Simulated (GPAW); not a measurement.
**PBE/dzp (scalar-relativistic datasets) run of AsH3 (arsine)**

Wanted: energy and one-electron properties of AsH3 (arsine). Input form: an ASE script.

Program for the calculation: GPAW 26.7.0.

3 further runs of the same task are left out: 2 that didn't finish, 1 set aside as unsound or not needed.

**The experiment to reproduce.**

From NIST CCCBDB, for the gas: dipole moment 0.2 D.

The runs below are set against these values where they give the same quantity.

## Step 1: Starting point

The species is AsH3 (4 atoms), meant as a singlet with charge 0. SMILES: `[AsH3]`. The shape is that of a PBE0-D4/def2-TZVP optimisation.

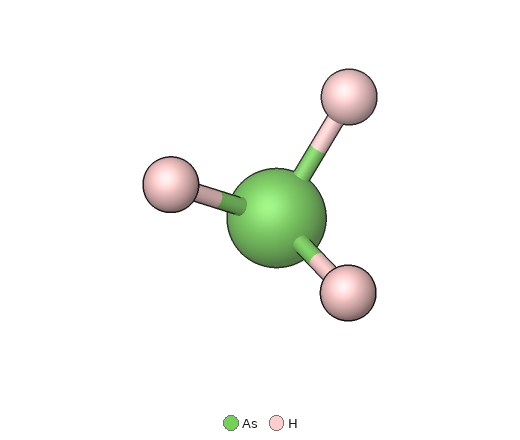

The structure, seen from a chosen angle (arsenic green, hydrogen pink).

## Step 2: Energy and one-electron properties at PBE/dzp (scalar-relativistic datasets)

ash3.xyz reads:

```xyz
4

As    -0.215800     0.487600    -0.346000
H      0.349900     0.630300     1.059400
H     -1.068000    -0.705500     0.061100
H      0.933900    -0.412500    -0.774500
```

ash3_sp.py reads:

```python
import numpy as np
from ase.io import read
from ase.units import Debye
from gpaw import GPAW

# Atomic positions
mol = read("ash3.xyz")
mol.center(vacuum=4.5)

# DFT calculator
gpaw_calc = GPAW(mode="lcao", xc="PBE", maxiter=150, h=0.18, basis="dzp", txt="-")
mol.calc = gpaw_calc

energy = mol.get_potential_energy()
print(f"Energy: {energy:.5f} eV")
forces = mol.get_forces()
print("Forces (eV/Ang)")
for symbol, f in zip(mol.symbols, forces):
    print(f'{symbol:2} {f[0]:9.4f} {f[1]:9.4f} {f[2]:9.4f}')
dipole = mol.get_dipole_moment() / Debye
print(f"Dipole = {np.linalg.norm(dipole):.3f} D")
homo, lumo = gpaw_calc.get_homo_lumo()
print(f"HOMO                    {homo:.3f} eV")
print(f"LUMO = {lumo:.3f} eV")
print(f"Gap = {lumo - homo:.3f} eV")
```

Started as:

```sh
OMP_NUM_THREADS=1 python ash3_sp.py
```

The log of the run:

```text
[...]
Number of symmetries: 1
[...]
  Number of IBZ points: 1
[...]
basis functions: 28
Spin-components: 1 (collinear spins)
Bands:           7
[...]
  Valence electrons: 8.0
[...]
  Grid points: [60 56 60]
  Charge: 0.0  # |e|
[...]
    cutoffs:
[...]
occupation numbers:
  # Zero width
[...]
xc functional:
  name: PBE with 2 nearest neighbor stencil
[...]
|iter     |     time |      energy | eigst |  dens |
[...]
|iter:   1| 00:00:04 |  -14.357557 |      c|       |
[...]
|iter:   8| 00:00:08 |  -13.967209c|      c| -4.42c|
Converged in 8 steps
[...]
Energy contributions relative to reference atoms: (reference = -61540.444087)
Energy contributions:
  Kinetic:          20.166010
  Coulomb:         -21.978588
  Zero:             -0.003296
  External:          0.000000
  Xc:              -12.151336
  Entropy:           0.000000
  Spinorbit:         0.000000
  ----------------------------
  Free energy:     -13.967209
  Extrapolated:    -13.967209
dipole moment: (0.020864, -0.047292, 0.033440)  # |e|*Ang
Fermi level: -3.068
Eigenvalues  # (at kpt = [0.000, 0.000, 0.000])
| band index |      eig [eV] | occ [0-2] |
|------------|---------------|-----------|
|          0 |       -15.951 |     2.000 |
|          1 |        -8.761 |     2.000 |
|          2 |        -8.761 |     2.000 |
|          3 |        -6.520 |     2.000 |
|          4 |         0.384 |     0.000 |
|          5 |         0.384 |     0.000 |
|          6 |         1.055 |     0.000 |
Gap: 6.904 eV
Transition (v -> c):
[...]
Forces (eV/Ang)
As   -0.3101    0.6921   -0.4856
H     0.1753   -0.0290    0.4026
H    -0.1758   -0.3663    0.1523
H     0.3082   -0.2921   -0.0679
Dipole = 0.296 D
HOMO                    -6.520 eV
LUMO = 0.384 eV
Gap = 6.904 eV
```

Wall time 8.6 s (1 thread of Intel Xeon Platinum 8375C at 2.90GHz (Ice Lake), shared host); peak memory 0.51 GiB.

## Step 3: Summary of results

At PBE/dzp (scalar-relativistic datasets):

| quantity | value |
| --- | --- |
| energy as printed (from the program's reference atoms) | -13.9672 eV |
| dipole moment | 0.30 D |
| HOMO energy | -6.52 eV |
| LUMO energy | 0.38 eV |
| HOMO–LUMO gap | 6.90 eV |
| largest force on an atom | 0.901 eV/Å |

**Reading.** The largest force is 0.90 eV/Å: the shape isn't a stationary point for this species at this level. Experiment gives 0.20 D for the dipole moment (NIST CCCBDB), so the computed value is 0.10 D (48 %) too high.
